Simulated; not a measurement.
# MgH2O2: what the settings do to the optical spectrum

Settings are changed, step by step, from a base run on MgH2O2.

Method: DFT, PBE, plane-wave PAW, default files, scalar-relativistic, independent-particle optical response without local fields.

### Step 1. Set-up

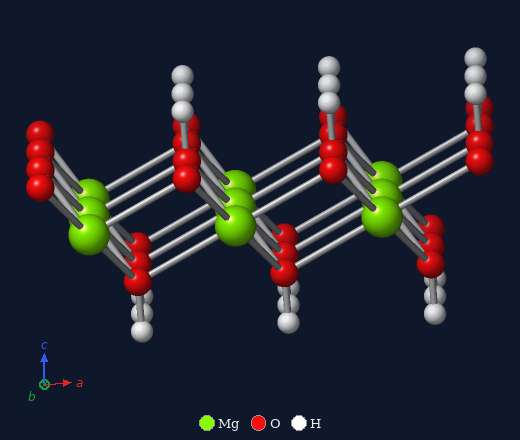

The starting structure, seen nearly edge on (magnesium green, oxygen red, hydrogen white). 3×3×1 cells are drawn. Some periodic images of atoms are drawn too.

The cell holds 5 atoms: 1 Mg, 2 O and 2 H. Its edges and angles: a = 3.148 Å, b = 3.148 Å, c = 31.754 Å, α = 90.0°, β = 90.0°, γ = 60.0°. It derives from MgH2O2. One layer cut from layered MgH2O2. Vacuum lies along c. The height across the vacuum is the one that the program set for its solve, not the one typed.

As a file:

```cif
data_structure
_symmetry_space_group_name_H-M 'P 1'
_symmetry_Int_Tables_number 1
_cell_length_a 3.1480
_cell_length_b 3.1480
_cell_length_c 31.7542
_cell_angle_alpha 90.000
_cell_angle_beta 90.000
_cell_angle_gamma 60.000
_cell_volume 272.52
loop_
_atom_site_label
_atom_site_type_symbol
_atom_site_fract_x
_atom_site_fract_y
_atom_site_fract_z
_atom_site_occupancy
Mg1 Mg 0.33330 0.33330 0.31456 1
O2 O 0.00000 0.00000 0.34747 1
O3 O 0.66660 0.66660 0.28164 1
H4 H 0.97170 0.97170 0.37718 1
H5 H 0.69490 0.69490 0.25194 1
```

### Step 2. Relaxation

The structure was built or cut out here, so it is relaxed before any spectrum is computed.

This step: DFT, PBE, plane-wave PAW, default files, scalar-relativistic, relaxation.

input.yaml

```yaml
crystal:
  lattice:
    - [3.148, 0.0, 0.0]
    - [1.574, 2.72624797, 0.0]
    - [0.0, 0.0, 19.9770838]
  atoms:
    - { symbol: Mg, position: [0.3333, 0.3333, 0.5] }
    - { symbol: O, position: [0.0, 0.0, 0.55231831] }
    - { symbol: O, position: [0.6666, 0.6666, 0.44768169] }
    - { symbol: H, position: [0.9717, 0.9717, 0.59954115] }
    - { symbol: H, position: [0.6949, 0.6949, 0.40045885] }
  periodic: [true, true, false]
kpoints:
  mp_grid: { grid: [10, 10, 1] }
scf:
  occupations: { method: fermi_dirac, width: 0.05 }
hamiltonian:
  xc: pbe
  pseudopotentials: { kind: paw }
output:
  forces: true
  stress: true
relax:
  f_tol: 0.02
  max_steps: 50
  cell: {}
```

The run is started by

```console
> dft run input.yaml --threads 4 --pin off --max-ram 8192MiB --backend cpu --events-out ev --progress --plain --runs-dir out
```

Numbers of over 12 decimals in the logs are rounded to 6 here.

The log of the run:

```text
[...]
cell:  # Å, volume = 278.8966 Å³
    - [3.184808, 0.000346175, 0]
    - [1.592704, 2.757951, 0]
    - [0, 0, 31.754168]
  atoms:
    - { symbol: Mg, position: [0.333300, 0.333300, 0.314558] }
    - { symbol: O, position: [-1.849330465766995e-5, -1.8493304657670504e-5, 0.347137] }
    - { symbol: O, position: [0.666618, 0.666618, 0.281980] }
    - { symbol: H, position: [0.999901, 0.999901, 0.377492] }
    - { symbol: H, position: [0.666699, 0.666699, 0.251625] }
[key lines of the parts left out:]
SCF converged after 5 iterations
Free energy (F): -3094.014792 eV
Fermi energy:    -2.843783 eV
P = ½ c Tr σ = 0.0152 N/m
```

It took 12 s on 4 threads of Arm Neoverse V2, shared host; peak memory 0.58 GiB.

With the open boundary the program solves in a cell lengthened to 31.8 Å along the normal; volumes below are of that cell.

Step by step:

| step | energy less that of the first step (eV) | largest force component (eV/Å) | volume (Å³) |
| --- | --- | --- | --- |
| 1 | 0.0000 | 0.4023 | 272.52 |
| 2 | -0.0105 | 0.1009 | 275.27 |
| 3 | -0.0152 | 0.2840 | 279.40 |
| 4 | -0.0133 | 0.3971 | 280.94 |
| 5 | -0.0194 | 0.0355 | 279.11 |
| 6 | -0.0205 | 0.0014 | 278.43 |
| 7* | -0.0255 | 0.0015 | 278.43 |
| 8 | -0.0253 | 0.0008 | 278.90 |
| 9* | -0.0257 | 0.0008 | 278.90 |

Relaxation steps marked * repeat the geometry before them on a plane-wave basis chosen anew for their cell, so energy and pressure can jump there. Relaxation step 4 was tried and not accepted.

The run keeps the 4 symmetry operations that it works with, so distortions that break them were not tested.

| cell as run | before | after | change |
| --- | --- | --- | --- |
| a (Å) | 3.148 | 3.185 | +1.2 % |
| b (Å) | 3.148 | 3.185 | +1.2 % |
| γ (°) | 60.00 | 59.99 | -0.0 % |

The atoms that moved most (Å, along periodic axes as changes of fractional coordinates times the final cell, across vacuum about the mean position):

| atom | dx | dy | dz | length |
| --- | --- | --- | --- | --- |
| H4 | 0.135 | 0.078 | 0.010 | 0.156 |
| H5 | -0.135 | -0.078 | -0.010 | 0.156 |
| O3 | 0.000 | 0.000 | 0.011 | 0.011 |
| O2 | 0.000 | 0.000 | -0.011 | 0.011 |

The relaxed structure:

```xyz
5
Lattice="3.1848 0.0003 0.0000 1.5927 2.7580 0.0000 0.0000 0.0000 31.7542" Properties=species:S:1:pos:R:3
Mg    1.5923    0.9193    9.9885
O    -0.0001   -0.0001   11.0230
O     3.1848    1.8387    8.9540
H     4.7770    2.7580   11.9869
H     3.1852    1.8390    7.9901
```

The relaxation ends with a largest force component of 8.4e-4 eV/Å.

### Step 3. Spectrum

The spectrum is a sum over vertical transitions between filled and empty bands at the fixed density, so many empty bands are needed.

This step: DFT, PBE, plane-wave PAW, default files, scalar-relativistic, independent-particle optical response without local fields.

input.yaml

```yaml
crystal:
  lattice:
    - [3.1848076517, 0.0003461755, 0.0]
    - [1.5927036226, 2.7579512448, 0.0]
    - [0.0, 0.0, 19.0]
  atoms:
    - { symbol: Mg, position: [0.3333, 0.3333, 0.5] }
    - { symbol: O, position: [-1.84933e-05, -1.84933e-05, 0.5544476037] }
    - { symbol: O, position: [0.6666184933, 0.6666184933, 0.4455523963] }
    - { symbol: H, position: [0.999900605, 0.999900605, 0.6051787055] }
    - { symbol: H, position: [0.666699395, 0.666699395, 0.3948212945] }
kpoints:
  mp_grid: { grid: [10, 10, 1] }
scf:
  occupations: { method: fixed }
hamiltonian:
  xc: pbe
  pseudopotentials: { kind: paw }
output:
  optics:
    e_range: [0, 20]
    de: 0.05
    sigma: 0.1
    nscf_kmesh: { grid: [14, 14, 1] }
    bands: { spectra_wanted_up_to: 20 }
```

The log of the run:

```text
[...]
Crystal: 5 atoms, lattice volume = 166.877 Å³
Basis set: ecut = 420 eV, 3267 PW (Γ)
Bands: 17, of which v1, the nominal top of the filled ones, is band 12 counted from 1 (11 counted from 0)
[...]
k-points: 31 of 100
[...]
SCF 1 converged in 9 iterations: F = -3094.014681 eV  dr2 = 5.00e-13
[...]
SCF converged after 9 iterations
Free energy (F): -3094.014681 eV
[...]
Fermi energy:    -2.722438 eV
[...]
(head of the table of spectra)
# eps_inf(xx yy zz) = 1.418960 1.418943 1.444949
# eps_inf_bands = all
# eps_inf_summed_bands(xx yy zz) = 1.395717 1.395696 1.426793
# eps_inf_completed(xx yy zz) = 1.418960 1.418943 1.444949
# k_sum = mesh_cells
# eps2_relative_error = 0.0016
# eps_inf_relative_error = 0.0044
# f_sum_n_eff(xx yy zz) = 10.370445 10.370025 11.695560 of n_electrons = 24.000000
# f_sum_n_eff_momentum_only(xx yy zz) = 9.550646 9.550007 10.992651
# n_bands = 64
# n_bands_set_by = photon_energy
# valid_up_to_ev = 26.266342
# evaluated_top_ev = 103.400000
# all_electron_strengths = true
# band_completion = completed
# lanczos_steps = 7
# wanted_up_to_ev = 20.000000
# change_inside_cells = 0.0005 (estimated)
```

Wall time 17 s (4 threads); peak memory 1.1 GiB.

Numbers from this step:

```
static polarisability along x                         : 0.6335 Å
onset (0.5 % absorbance, or the direct gap if higher) : 3.360 eV
strongest absorbance peak                             : 12.19 eV
peak absorbance                                       : 13.23 %
least direct gap on the mesh                          : 3.360 eV
bands summed                                          : 64
spectra valid up to                                   : 26.27 eV
program's estimate of the k-sum error in Im epsilon   : 0.16 %
electrons in the f-sum                                : 10.37
```

The absorbance of the free sheet, E ∥ x or y has structure finer than the step of the table below, so its rows give means over 1 eV, whole bins alone (the curve runs from 0 to 20 eV). Peaks (eV: height): 12.2: 13.2, 12.7: 11.1, 13.7: 10.0, 14.7: 7.33, 17.8: 8.41.

Table of absorbance of the free sheet, E ∥ x or y by photon energy; means over each step:

| photon energy (eV) | absorbance of the free sheet, E ∥ x or y (%) |
| --- | --- |
| 2 | 0 |
| 3 | 0.145 |
| 4 | 0.732 |
| 5 | 0.694 |
| 6 | 0.741 |
| 7 | 1.27 |
| 8 | 1.24 |
| 9 | 2.73 |
| 10 | 3.18 |
| 11 | 4.67 |
| 12 | 8.76 |
| 13 | 8.38 |
| 14 | 6.28 |
| 15 | 5.98 |
| 16 | 5.55 |
| 17 | 4.06 |
| 18 | 6.92 |
| 19 | 5.58 |

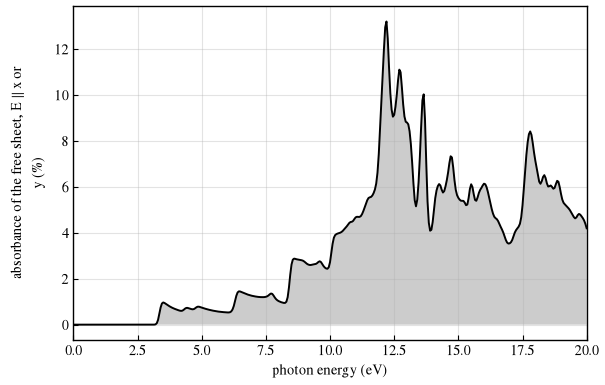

Absorbance of the free sheet, E ∥ x or y, plotted against photon energy.

### Step 4. Coarser mesh, 6×6×1

A change of the response mesh tests the sum over the zone.

input.yaml: that of step 3 with these lines changed.

```diff
@@ -23,3 +23,3 @@
     sigma: 0.1
-    nscf_kmesh: { grid: [14, 14, 1] }
+    nscf_kmesh: { grid: [6, 6, 1] }
     bands: { spectra_wanted_up_to: 20 }
```

The log of the run:

```text
[...]
Crystal: 5 atoms, lattice volume = 166.877 Å³
Basis set: ecut = 420 eV, 3267 PW (Γ)
Bands: 17, of which v1, the nominal top of the filled ones, is band 12 counted from 1 (11 counted from 0)
[...]
k-points: 31 of 100
[...]
SCF 1 converged in 9 iterations: F = -3094.014681 eV  dr2 = 5.00e-13
[...]
SCF converged after 9 iterations
Free energy (F): -3094.014681 eV
[...]
Fermi energy:    -2.722438 eV
[...]
(head of the table of spectra)
# eps_inf(xx yy zz) = 1.418687 1.418635 1.444860
# eps_inf_bands = all
# eps_inf_summed_bands(xx yy zz) = 1.395754 1.395695 1.426798
# eps_inf_completed(xx yy zz) = 1.418687 1.418635 1.444860
# k_sum = mesh_cells
# eps2_relative_error = 0.0016
# eps_inf_relative_error = 0.0052
# f_sum_n_eff(xx yy zz) = 10.389131 10.386938 11.708831 of n_electrons = 24.000000
# f_sum_n_eff_momentum_only(xx yy zz) = 9.561304 9.558251 11.001568
# n_bands = 64
# n_bands_set_by = photon_energy
# valid_up_to_ev = 26.266342
# evaluated_top_ev = 103.400000
# all_electron_strengths = true
# band_completion = completed
# lanczos_steps = 7
# wanted_up_to_ev = 20.000000
# change_inside_cells = 0.0012 (estimated)
```

The job ended after 6.5 s (4 threads; peak memory 0.75 GiB; 23 s of CPU time).

Numbers from this step:

* static polarisability along x: 0.6330 Å
* peak absorbance: 13.31 %
* electrons in the f-sum: 10.39

The absorbance of the free sheet has structure finer than the step of the table below, so its rows give means over 1 eV, whole bins alone (the curve runs from 0 to 20 eV). Peaks (eV: height): base run 12.2: 13.2, 12.7: 11.1, 13.7: 10.0, 14.7: 7.33, 17.8: 8.41; coarser mesh, 6×6×1 12.2: 13.3, 12.7: 11.1, 13.7: 9.98, 14.7: 7.32, 17.8: 8.40.

The runs together. Absorbance of the free sheet against photon energy; means over each step:

| photon energy (eV) | base run (%) | coarser mesh, 6×6×1 (%) |
| --- | --- | --- |
| 2 | 0 | 0 |
| 3 | 0.145 | 0.145 |
| 4 | 0.732 | 0.732 |
| 5 | 0.694 | 0.693 |
| 6 | 0.741 | 0.741 |
| 7 | 1.27 | 1.27 |
| 8 | 1.24 | 1.24 |
| 9 | 2.73 | 2.73 |
| 10 | 3.18 | 3.18 |
| 11 | 4.67 | 4.66 |
| 12 | 8.76 | 8.76 |
| 13 | 8.38 | 8.38 |
| 14 | 6.28 | 6.28 |
| 15 | 5.98 | 5.98 |
| 16 | 5.55 | 5.55 |
| 17 | 4.06 | 4.06 |
| 18 | 6.92 | 6.93 |
| 19 | 5.58 | 5.58 |

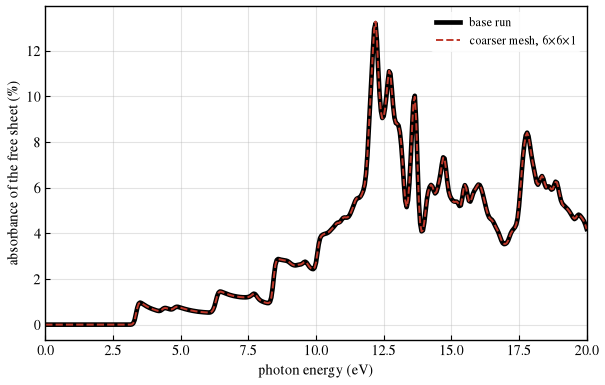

Absorbance of the free sheet against photon energy.

The static polarisability stays at 0.633 Å, the least direct gap stays at 3.36 eV, the onset stays at 3.36 eV and the strongest peak stays at 12.2 eV, in 38 % of the base run's time.

### Step 5. Scissors of 1.5 eV

The gap is opened by hand; the transitions move up and the static response falls.

input.yaml: that of step 4 with these lines changed.

```diff
@@ -23,3 +23,4 @@
     sigma: 0.1
-    nscf_kmesh: { grid: [6, 6, 1] }
+    scissors: 1.5
+    nscf_kmesh: { grid: [14, 14, 1] }
     bands: { spectra_wanted_up_to: 20 }
```

The log of the run:

```text
[...]
Crystal: 5 atoms, lattice volume = 166.877 Å³
Basis set: ecut = 420 eV, 3267 PW (Γ)
Bands: 17, of which v1, the nominal top of the filled ones, is band 12 counted from 1 (11 counted from 0)
[...]
k-points: 31 of 100
[...]
SCF 1 converged in 9 iterations: F = -3094.014681 eV  dr2 = 5.00e-13
[...]
SCF converged after 9 iterations
Free energy (F): -3094.014681 eV
[...]
Fermi energy:    -2.722438 eV
[...]
(head of the table of spectra)
# eps_inf(xx yy zz) = 1.366040 1.366026 1.396392
# eps_inf_bands = all
# eps_inf_summed_bands(xx yy zz) = 1.337591 1.337575 1.375246
# eps_inf_completed(xx yy zz) = 1.366040 1.366026 1.396392
# k_sum = mesh_cells
# eps2_relative_error = 0.0016
# eps_inf_relative_error = 0.0055
# f_sum_n_eff(xx yy zz) = 9.471531 9.471486 11.090733 of n_electrons = 24.000000
# f_sum_n_eff_momentum_only(xx yy zz) = 9.001208 9.001157 10.690283
# n_bands = 58
# n_bands_set_by = photon_energy
# valid_up_to_ev = 26.731544
# evaluated_top_ev = 102.350000
# all_electron_strengths = true
# band_completion = completed
# lanczos_steps = 7
# wanted_up_to_ev = 20.000000
# change_inside_cells = 0.0009 (estimated)
```

The job ended after 16 s (4 threads; peak memory 1.1 GiB).

This step gave:

- static polarisability along x: 0.5534 Å
- onset (0.5 % absorbance, or the direct gap if higher): 4.860 eV
- strongest absorbance peak: 13.69 eV
- peak absorbance: 14.60 %
- least direct gap on the mesh: 4.860 eV
- bands summed: 58
- spectra valid up to: 26.73 eV
- electrons in the f-sum: 9.472

The absorbance of the free sheet has structure finer than the step of the table below, so its rows give means over 1 eV, whole bins alone (the curve runs from 0 to 20 eV). Peaks (eV: height): base run 12.2: 13.2, 12.7: 11.1, 13.7: 10.0, 14.7: 7.33, 17.8: 8.41; scissors of 1.5 eV 13.7: 14.6, 14.2: 12.2, 15.2: 11.0, 16.2: 8.02, 19.3: 9.06.

The runs together. Table of absorbance of the free sheet by photon energy; means over each step:

| photon energy (eV) | base run (%) | scissors of 1.5 eV (%) |
| --- | --- | --- |
| 2 | 0 | 0 |
| 3 | 0.145 | 0 |
| 4 | 0.732 | 0 |
| 5 | 0.694 | 0.772 |
| 6 | 0.741 | 0.920 |
| 7 | 1.27 | 0.777 |
| 8 | 1.24 | 1.38 |
| 9 | 2.73 | 1.46 |
| 10 | 3.18 | 2.38 |
| 11 | 4.67 | 3.02 |
| 12 | 8.76 | 4.63 |
| 13 | 8.38 | 6.39 |
| 14 | 6.28 | 11.6 |
| 15 | 5.98 | 7.54 |
| 16 | 5.55 | 6.70 |
| 17 | 4.06 | 6.13 |
| 18 | 6.92 | 5.07 |
| 19 | 5.58 | 6.24 |

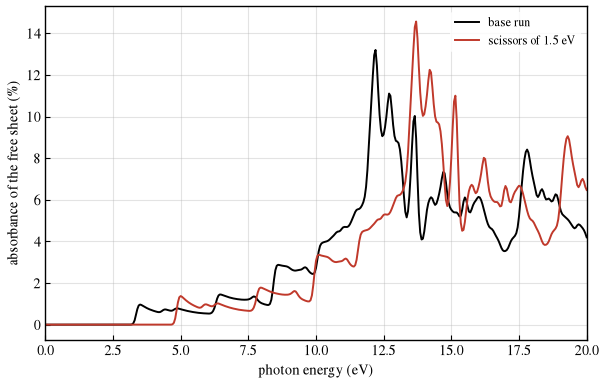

Absorbance of the free sheet, plotted against photon energy.

The static polarisability goes from 0.633 to 0.553 Å, the least direct gap goes from 3.36 to 4.86 eV, the onset goes from 3.36 to 4.86 eV and the strongest peak goes from 12.2 to 13.7 eV, at about the same cost.

### Step 6. Cost and result

Times are for 4 threads of Arm Neoverse V2, shared host. The runs compared:

| no. | run | onset (0.5 % absorbance, or the direct gap if higher) (eV) | static polarisability along x (Å) | strongest absorbance peak (eV) | time | memory (GiB) |
| --- | --- | --- | --- | --- | --- | --- |
| 1 | spectrum | 3.360 | 0.6335 | 12.19 | 17 s | 1.1 |
| 2 | coarser mesh, 6×6×1 | 3.360 | 0.6330 | 12.19 | 6.5 s | 0.75 |
| 3 | scissors of 1.5 eV | 4.860 | 0.5534 | 13.69 | 16 s | 1.1 |

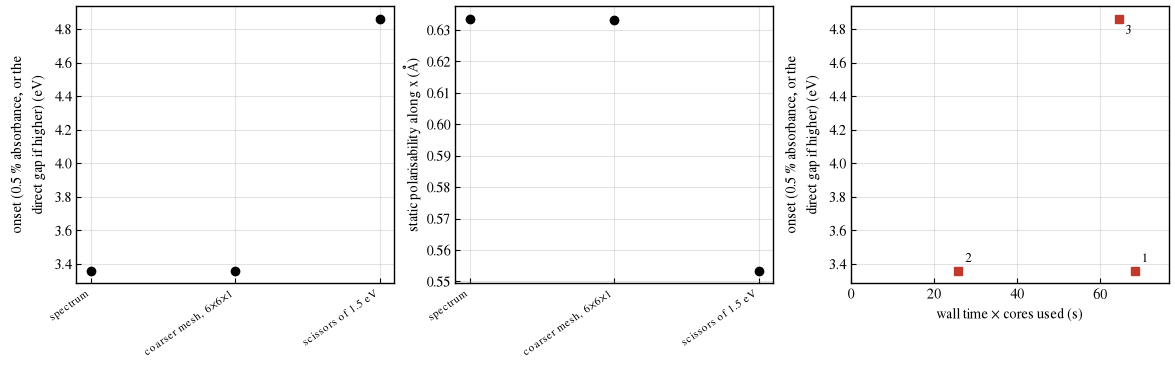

The series as plots; the last panel sets the first result against cost, with the runs numbered as in the table.

### Step 7. What came out

```json
{
  "static polarisability along x": "0.633 Å",
  "onset (0.5 % absorbance, or the direct gap if higher)": "3.36 eV",
  "strongest absorbance peak": "12.2 eV",
  "peak absorbance": "13.2 %"
}
```

**Reading.** The static polarisability moves most in “scissors of 1.5 eV” (-13 %). It changes by under 1 % in “coarser mesh, 6×6×1”. In the base run the highest peak of the absorbance is 13.2 % of normally incident light, at 12.19 eV (E ∥ x, up to 20 eV). Across the runs of step 6 the onset (0.5 % absorbance, or the direct gap if higher) runs from 3.36 eV (spectrum) to 4.86 eV (scissors of 1.5 eV), while the wall time spans a factor of 2.6. Excitons and phonon-assisted transitions are missing, and so are local fields; PBE gaps are as a rule too small, which pulls the onset down and the polarisability up. In the base run ε includes the program's bounded estimate of what the bands above those summed add. In the base run the cell is 19.0 Å high, and the in-plane polarisability is (ε − 1) times that height over 4π; a run in another cell uses its own height.

[Logs are printed without paths, hosts, clocks, repeated set-up lines and the standing remarks that a program may print on its own settings, such as how far it seeks lower states.]

[Hosts, paths, dates, database ids (printed as entryN), source tags and the programs' standing remarks are cut or masked in the printed files.]
